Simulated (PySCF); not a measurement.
**BHLYP/cc-pVTZ run of SiS (SMILES [Si-]#[S+])**

What is the vertical ionisation energy of SiS at BHLYP/cc-pVTZ? 

The calculation is run with PySCF 2.14.0.

6 further runs of the same task are left out: 6 set aside as unsound or not needed.

**What was measured.**

NIST CCCBDB quotes, for the gas: dipole moment 1.73 D.

How close the calculation comes is told below.

## Step 1: The structure to begin with

The species is SiS (2 atoms), meant as a singlet with charge 0. As SMILES, `[Si-]#[S+]`. Geometry: the measured bond length.

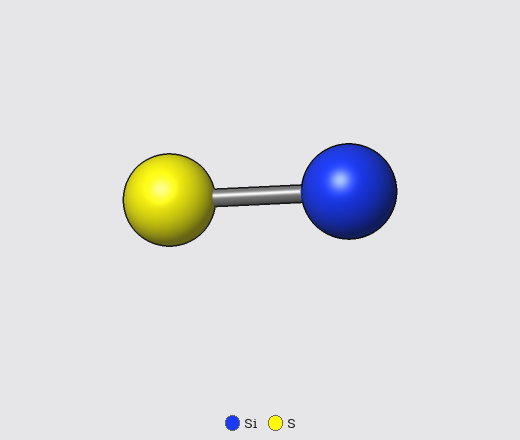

Viewed from a chosen angle; silicon blue, sulfur yellow.

## Step 2: A single-point energy at BHLYP/cc-pVTZ

File job.py:

```python
from pyscf import gto, dft

mol = gto.M(
    atom='''
Si       0.000000       0.000000       0.000000
S        0.000000       0.000000       1.929321
''',
    verbose=3,
    max_memory=1860,
    basis='cc-pvtz',
    spin=0,
)

mf = dft.RKS(mol)
mf.xc = 'bhandhlyp'
mf.grids.level = 5
mf.conv_tol = 1e-10
mf.kernel()
if not mf.converged:
    mf = mf.newton().run(mf.mo_coeff, mf.mo_occ)

etot = mf.e_tot
print(f'total energy: {etot:.8f} hartree')
```

Started as:

```bash
$ OMP_NUM_THREADS=1 python job.py
```

Standard output:

```text
converged SCF energy = -687.720741764425
total energy: -687.72074176 hartree
```

Run time: 4.2 s. Hardware: 1 thread of Arm Neoverse V2, shared host; peak memory 0.32 GiB.

## Step 3: The doublet cation

File geometry.xyz:

```xyz
2

Si     0.000000     0.000000     0.000000
S      0.000000     0.000000     1.929321
```

File input.py:

```python
from pyscf import gto, dft

mol = gto.Mole()
mol.atom = 'geometry.xyz'
mol.charge = 1
mol.max_memory = 1860
mol.spin = 1
mol.verbose = 4
mol.basis = 'cc-pvtz'
mol.build()

calc0 = dft.UKS(mol, xc='bhandhlyp')
calc0.conv_tol = 1e-10
calc0.grids.level = 5
calc0.kernel()
if not calc0.converged:
    calc0 = calc0.newton().run(calc0.mo_coeff, calc0.mo_occ)

energy = calc0.e_tot
print('Final energy', energy)
```

Started as:

```bash
$ OMP_NUM_THREADS=1 python input.py
```

Standard output:

```text
PySCF version 2.14.0

[INPUT] num. atoms = 2
[INPUT] num. electrons = 29
[INPUT] charge = 1
[INPUT] spin (= nelec alpha-beta = 2S) = 1
[INPUT] symmetry False subgroup None
[INPUT] Mole.unit = angstrom
[INPUT] Symbol           X                Y                Z      unit          X                Y                Z       unit  Magmom
[INPUT]  1 Si     0.000000000000   0.000000000000   0.000000000000 AA    0.000000000000   0.000000000000   0.000000000000 Bohr   0.0
[INPUT]  2 S      0.000000000000   0.000000000000   1.929321000000 AA    0.000000000000   0.000000000000   3.645888296372 Bohr   0.0

nuclear repulsion = 61.4390737705545
number of shells = 18
number of NR pGTOs = 118
number of NR cGTOs = 68
basis = cc-pvtz
ecp = {}

******** <class 'pyscf.dft.uks.UKS'> ********
method = UKS
initial guess = minao
damping factor = 0
level_shift factor = 0
DIIS = <class 'pyscf.scf.diis.CDIIS'>
diis_start_cycle = 1
diis_space = 8
diis_damp = 0
SCF conv_tol = 1e-10
SCF conv_tol_grad = None
SCF max_cycles = 50
direct_scf = True
direct_scf_tol = 1e-13
number electrons alpha = 15  beta = 14
XC library pyscf.dft.libxc version 7.0.0
    S. Lehtola, C. Steigemann, M. J.T. Oliveira, and M. A.L. Marques.,  SoftwareX 7, 1–5 (2018)
XC functionals = bhandhlyp
    Defined through Gaussian implementation.
radial grids:
    Treutler-Ahlrichs [JCP 102, 346 (1995); DOI:10.1063/1.469408] (M4) radial grids

becke partition: Becke, JCP 88, 2547 (1988); DOI:10.1063/1.454033
pruning grids: <function nwchem_prune>
grids dens level: 5
symmetrized grids: False
atomic radii adjust function: <function treutler_atomic_radii_adjust>
small_rho_cutoff = 0
Set gradient conv threshold to 1e-05
tot grids = 86600
init E= -687.76013370738
[... the frontier-level lines of each cycle are left out ...]


cycle= 1 E= -687.248273668499  delta_E= 0.512  |g|= 0.302  |ddm|= 0.918
cycle= 2 E= -687.033143153483  delta_E= 0.215  |g|= 0.651  |ddm|= 0.811
cycle= 3 E= -687.33730659515  delta_E= -0.304  |g|= 0.0426  |ddm|= 0.463
cycle= 4 E= -687.3384717322  delta_E= -0.00117  |g|= 0.0174  |ddm|= 0.0457
cycle= 5 E= -687.338730107552  delta_E= -0.000258  |g|= 0.0039  |ddm|= 0.0188
cycle= 6 E= -687.338761306279  delta_E= -3.12e-05  |g|= 0.00155  |ddm|= 0.00728
cycle= 7 E= -687.338768424518  delta_E= -7.12e-06  |g|= 0.000786  |ddm|= 0.00342
cycle= 8 E= -687.338772505481  delta_E= -4.08e-06  |g|= 0.000432  |ddm|= 0.00326
cycle= 9 E= -687.338774398263  delta_E= -1.89e-06  |g|= 0.000171  |ddm|= 0.0032
cycle= 10 E= -687.338774614262  delta_E= -2.16e-07  |g|= 8.31e-05  |ddm|= 0.000889
cycle= 11 E= -687.338774670752  delta_E= -5.65e-08  |g|= 3.24e-05  |ddm|= 0.000553
cycle= 12 E= -687.33877467504  delta_E= -4.29e-09  |g|= 6.25e-06  |ddm|= 0.000149
cycle= 13 E= -687.338774675144  delta_E= -1.04e-10  |g|= 1.51e-06  |ddm|= 2.35e-05
cycle= 14 E= -687.338774675147  delta_E= -3.41e-12  |g|= 3.29e-07  |ddm|= 3.59e-06
Extra cycle  E= -687.338774675149  delta_E= -1.36e-12  |g|= 1.35e-07  |ddm|= 4.54e-07
converged SCF energy = -687.338774675149  <S^2> = 0.76316174  2S+1 = 2.0131187
Final energy -687.3387746751488
```

Wall time 8.7 s (1 thread of Arm Neoverse V2, shared host); peak memory 0.33 GiB.

## Step 4: What came out

At BHLYP/cc-pVTZ:

| quantity | value |
| --- | --- |
| singlet SiS: total energy | -687.72074 Eh |
| singlet SiS: dipole moment | 2.01 D |
| singlet SiS: HOMO energy | -9.02 eV |
| singlet SiS: LUMO energy | -1.40 eV |
| singlet SiS: HOMO–LUMO gap | 7.62 eV |
| doublet cation: total energy | -687.33877 Eh |
| doublet cation: HOMO energy (highest over α and β) | -16.09 eV |
| doublet cation: LUMO energy (lowest over α and β) | -11.79 eV |
| doublet cation: ⟨S²⟩ | 0.763 |
| vertical ionisation energy (to the doublet cation) | 10.394 eV |

The vertical ionisation energy comes to 10.39 eV (1003 kJ/mol). The negative HOMO energy of the first species, 9.02 eV, lies 1.37 eV below that difference. At BHLYP/cc-pVTZ: Experiment gives 1.73 D for the dipole moment (NIST CCCBDB), so the computed value is 0.28 D (16 %) too high.
